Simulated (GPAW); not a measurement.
# Zr L₃ edge of the forms of ZrO2

How far does the Zr L₃ near-edge structure depend on which form of ZrO2 is probed?

Each spectrum comes from a core-hole supercell calculation (GPAW, PBE, full core hole (charged cell), supercells with 5.1 to 6.2 Å between holes, Gaussian full width 1.57 eV up to 4 eV, rising linearly to 3.5 eV at 25 eV). Logs are left out.

The database entry behind the starting cell differs from later determinations by our own check (about 0.5 % short), so it need not match the best structure at ambient conditions.

**1. The absorbers**

| crystal | absorber's surroundings | first and strongest maxima up to 30 eV above its own zero, eV (height) |
| --- | --- | --- |
| ZrO2 (P4_2/nmc) | 4 O at 2.08 Å and 4 O at 2.37 Å (distorted cubic, site symmetry -4m2) | 0.4 eV (4.30), 2.2 eV (4.62) and 17.8 eV (0.55) |
| ZrO2 (Cubic zirconia, Fm-3m) | 8 O at 2.20 Å (cubic, site symmetry m-3m) | 0.2 eV (4.34), 2.6 eV (4.84) and 18.6 eV (0.58) |

Volume per atom: 11.16 Å³ (P4_2/nmc) and 10.86 Å³ (Fm-3m).

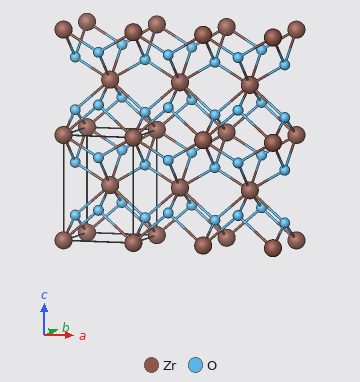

ZrO2 (P4_2/nmc) (zirconium brown, oxygen blue). 3×1×2 cells are drawn. Some periodic images of atoms are drawn too.

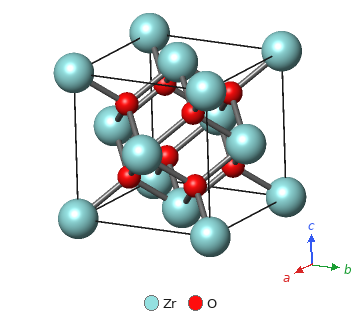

ZrO2 (Cubic zirconia, Fm-3m) (zirconium light teal, oxygen red). Some periodic images of atoms are drawn too.

**2. The spectra**

Energy from each crystal's own zero; each curve has a mean of 1 over its first 20 eV:

| E (eV) | ZrO2 P4_2/nmc | ZrO2 Fm-3m |
| --- | --- | --- |
| -2.0 | 0.01 | 0.02 |
| -0.5 | 2.09 | 2.46 |
| 1.0 | 3.67 | 2.86 |
| 2.5 | 4.50 | 4.78 |
| 4.0 | 1.31 | 1.95 |
| 5.5 | 0.51 | 0.46 |
| 7.0 | 0.23 | 0.28 |
| 8.5 | 0.13 | 0.14 |
| 10.0 | 0.17 | 0.17 |
| 11.5 | 0.19 | 0.18 |
| 13.0 | 0.20 | 0.20 |
| 14.5 | 0.25 | 0.17 |
| 16.0 | 0.39 | 0.28 |
| 17.5 | 0.55 | 0.49 |
| 19.0 | 0.50 | 0.57 |
| 20.5 | 0.42 | 0.42 |
| 22.0 | 0.39 | 0.31 |
| 23.5 | 0.38 | 0.33 |
| 25.0 | 0.36 | 0.42 |
| 26.5 | 0.35 | 0.42 |
| 28.0 | 0.40 | 0.39 |
| 29.5 | 0.50 | 0.45 |
| 31.0 | 0.53 | 0.56 |

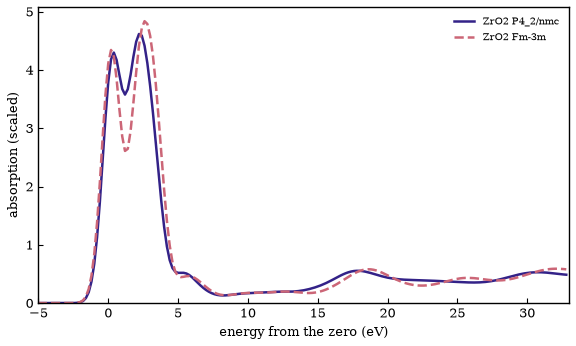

The Zr L₃ edges.

**3. Reading**

After the best relative shift (up to 4 eV allowed) the shapes differ by 18 % r.m.s. (of the curve's own r.m.s. level). Between 0 and 30 eV on the axis shown, they part most near 1.4 eV, where ZrO2 (P4_2/nmc) is higher by 1.0. The computed edges of the forms differ. How much of a difference is left by the finite cells wasn't tested for these crystals. At an L edge the dipole rule selects empty d (and weakly s) states on the absorber, and the strong line at the onset measures the empty part of its d band.

Only the L₃ part is meant: spin–orbit coupling of the core level isn't computed and the L₂ copy isn't added. The script folds with a Gaussian, whereas the core hole's own line is a Lorentzian, so the onset is too steep and the first peak too high. Lifetime broadening is put in by hand, and intensities beyond about 20 eV depend on it. Meshes are coarse enough for small ripples in ZrO2 (P4_2/nmc). All cells keep the holes under 6.5 Å apart, so shapes are probably not fully converged. The structures are entries of the Crystallography Open Database, used as given.

Measured cost of this study's runs, whether or not they are used above (GPAW, PBE, ZrO2, cutoff 500 eV), on shared hosts:

| run | atoms | k-mesh | spectrum's k-mesh | empty bands | core hole | hardware | runs | wall time |
| --- | --- | --- | --- | --- | --- | --- | --- | --- |
| SCF | 3 | 8×8×8 | – | – | – | 4 MPI ranks of Intel Xeon Platinum 8488C (Sapphire Rapids) | 1 | 6.7 s |
| SCF | 18 | 3×4×4 | – | – | – | 4 MPI ranks of Intel Xeon Platinum 8488C (Sapphire Rapids) | 5 | 56 s to 2.3 min each |
| core-level spectrum | 18 | 3×4×4 | 4×5×5 | 149 | FCH | 4 MPI ranks of Intel Xeon Platinum 8488C (Sapphire Rapids) | 1 | 4.6 min |
| SCF | 6 | 7×7×5 | – | – | – | 4 MPI ranks of Arm Neoverse V2 | 1 | 12 s |
| SCF | 12 | 4×4×4 | – | – | – | 4 MPI ranks of Arm Neoverse V2 | 5 | 35 to 52 s each |
| core-level spectrum | 12 | 4×4×4 | 5×5×5 | 103 | FCH | 4 MPI ranks of Arm Neoverse V2 | 1 | 2 min |

[Hosts, paths, dates, database ids (printed as entryN), source tags and the programs' standing remarks are cut or masked in the printed files.]
